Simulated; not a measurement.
# How the atoms sit in Eu₄As₃

Eu₄As₃, cubic, space group I4̄3d (No. 220), a = 9.158 Å. The picture shows the structure after relaxing cell and atoms with r²SCAN.

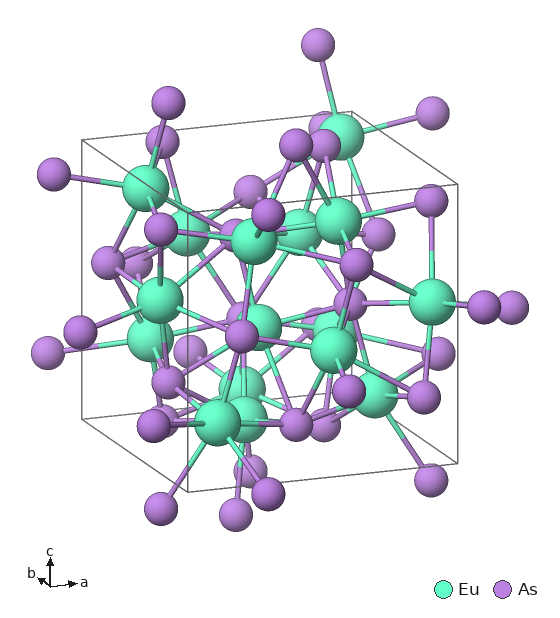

The frame is the conventional cell. Atoms beyond the cell are drawn where they complete the neighbours of those inside.

Each Eu has six As neighbours, three at 3.02 Å and three at 3.33 Å. Each As is bound to eight Eu. Taken together, the bonds run through the whole crystal in three dimensions.

The conventional cell holds 4 formula units in 768.0 Å³, which makes a density of 7.20 g/cm³. The run says nothing on whether this crystal structure is the stable one.

Measured cost: 26 min on 4 threads of Arm Neoverse N1, shared host (cell relaxation, r2SCAN, spin-polarised, Eu4As3, 14 atoms, k-mesh 6×6×6, cutoff 500 eV).
